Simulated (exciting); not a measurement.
**A series of single points on HfGe**

System: HfGe (Pm-3m, 2 atoms in the cell).
Method: Kohn-Sham DFT of a periodic cell, PBEsol, all-electron LAPW+lo, shipped species files, no spin polarisation (exciting sodium).

The 7 runs differ only in the geometry, by an even scaling of the cell at fixed fractional positions. The structure was made by swapping elements on the sites of another compound; it need not be a known phase.

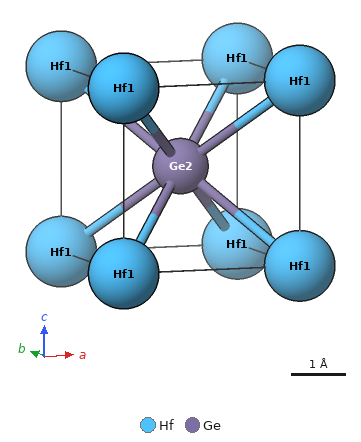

Figure 1. The structure of run 4 (ball-and-stick view of the cell of the calculation, seen slightly off an axis; atoms are numbered from 1 in the order of the input). An atom can appear more than once, as a periodic image.

**Input of run 4**
```
<input>
  <title>HfGe</title>
  <structure speciespath="./" tshift="false">
    <crystal scale="1">
      <basevect>6.615624781018 0.000000000000 0.000000000000</basevect>
      <basevect>0.000000000000 6.615624781018 0.000000000000</basevect>
      <basevect>0.000000000000 0.000000000000 6.615624781018</basevect>
    </crystal>
    <species speciesfile="Hf.xml" rmt="2.3">
      <atom coord="0.000000000000 0.000000000000 0.000000000000"/>
    </species>
    <species speciesfile="Ge.xml" rmt="2">
      <atom coord="0.500000000000 0.500000000000 0.500000000000"/>
    </species>
  </structure>
  <groundstate do="fromscratch" ngridk="8 8 8" rgkmax="9" gmaxvr="14" lmaxapw="10" lmaxmat="10" lmaxvr="8" xctype="GGA_PBE_SOL" stype="Fermi Dirac" swidth="0.00183747" nempty="14" ValenceRelativity="iora*" epsengy="1e-05" epspot="1e-05" maxscl="60" tforce="true" outputlevel="normal"/>
</input>
```

Command:
```bash
OMP_NUM_THREADS=1 exciting_smp
```

Lattice vectors (Å) and fractional positions of run 4:
```
   3.500838    0.000000    0.000000
   0.000000    3.500838    0.000000
   0.000000    0.000000    3.500838
Hf  0.000000  0.000000  0.000000
Ge  0.500000  0.500000  0.500000
```

Run 5 has the same physical settings and fractional positions; its lattice vectors (Å) are:
```
   3.524023    0.000000    0.000000
   0.000000    3.524023    0.000000
   0.000000    0.000000    3.524023
```

**Results, with one run withheld**

| run | volume per atom (Å³) | free energy per atom, from the lowest run given (meV) |
| --- | --- | --- |
| 1 | 20.166 | 0.00 |
| 2 | 20.595 | 31.17 |
| 3 | 21.024 | 66.45 |
| 4 | 21.453 | 104.99 |
| 5 | 21.882 | ? |
| 6 | 22.311 | 190.52 |
| 7 | 22.740 | 236.84 |

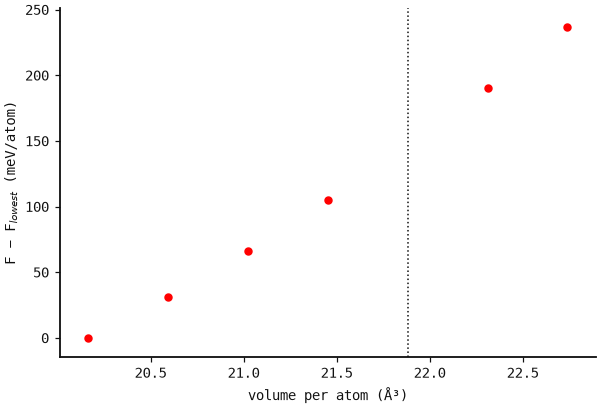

Figure 2. Free energy per atom of the runs given; the dotted line marks run 5.

Fit the runs given and predict run 5.

A cubic polynomial in V^(−2/3) (the Birch–Murnaghan form), fitted to the 6 runs given, misses them by at most 0.07 meV per atom. With x = V^(−2/3) − 0.12994 Å⁻², it reads F = 95.373 − 22629 x + 7.2058e+05 x² + 2.1567e+06 x³ (meV per atom). At run 5 it gives 146.49 meV per atom, and the run itself gives 146.42. The fit has no minimum inside this range.

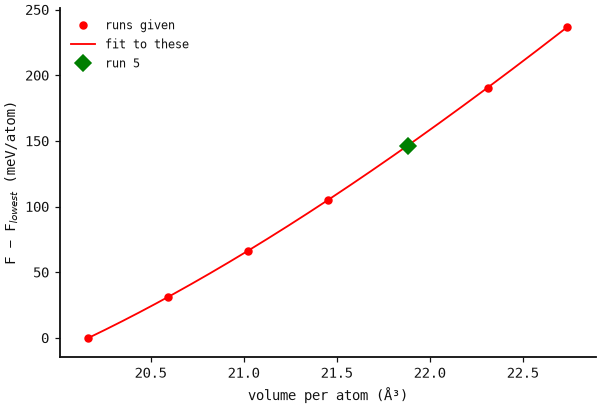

Figure 3. The fit and the withheld run.

**Some lines of the output (run 5)**
```
[...]
 Fermi energy                               :         0.31789468
 DOS at Fermi energy (states/Ha/cell)       :        98.95213511
 Absolute change in total energy   (target) :  0.926458E-04  ( 0.100000E-04)
 Total energy                               :    -17190.86683680
 DOS at Fermi energy (states/Ha/cell)       :        98.95214897
 Absolute change in total energy   (target) :  0.114629E-04  ( 0.100000E-04)
 Total energy                               :    -17190.86683839
 DOS at Fermi energy (states/Ha/cell)       :        98.95215625
 Absolute change in total energy   (target) :  0.158929E-05  ( 0.100000E-04)
 Total energy                               :    -17190.86683755
 DOS at Fermi energy (states/Ha/cell)       :        98.95215795
 Absolute change in total energy   (target) :  0.844979E-06  ( 0.100000E-04)
 Total energy                               :    -17190.86683819
 DOS at Fermi energy (states/Ha/cell)       :        98.95215868
```

Notes: Spin–orbit coupling is left out, which matters for Hf.

Wall times with 2 atoms in the input: PBEsol single point, 2 min; PBEsol equation of state (6 runs), 88 s to 4 min each. They ran on one thread of AMD EPYC 7R43 (Zen 3). Each time covers all that its run computed. The hosts were shared with other jobs, which can slow a run.
